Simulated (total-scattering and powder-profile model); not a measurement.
# Pair distribution function of LiCu₂O₂

LiCu₂O₂, orthorhombic, space group Pnma (No. 62), a = 5.665 Å, b = 2.848 Å and c = 12.357 Å (computed by DFT). The reduced pair distribution function G(r) below was computed from this structure for X-rays, with data up to Q = 24 Å⁻¹.

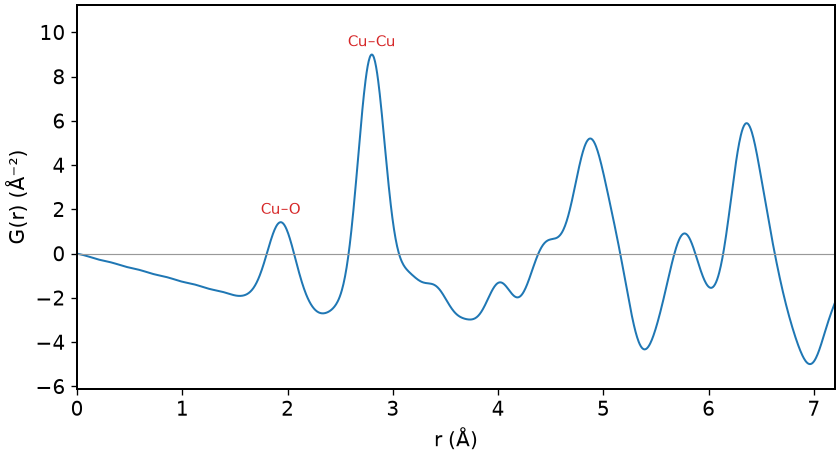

Cu–O pairs make the first peak, at 1.93 Å. In the structure Cu has on average three O neighbours at 1.85 to 1.98 Å. Li–O pairs at 2.03 to 2.09 Å lie under the same peak or beside it. Next come Cu–O pairs at 2.53 Å. With X-rays a pair counts by the product of its electrons: Cu–Cu weighs 93 times as much as Li–Li. Below the first distance there are no pairs, so G(r) falls along −4πρ₀r, here with ρ₀ = 0.100 atoms/Å³; the ripples on that line and between the peaks come from the cut at Q = 24 Å⁻¹.
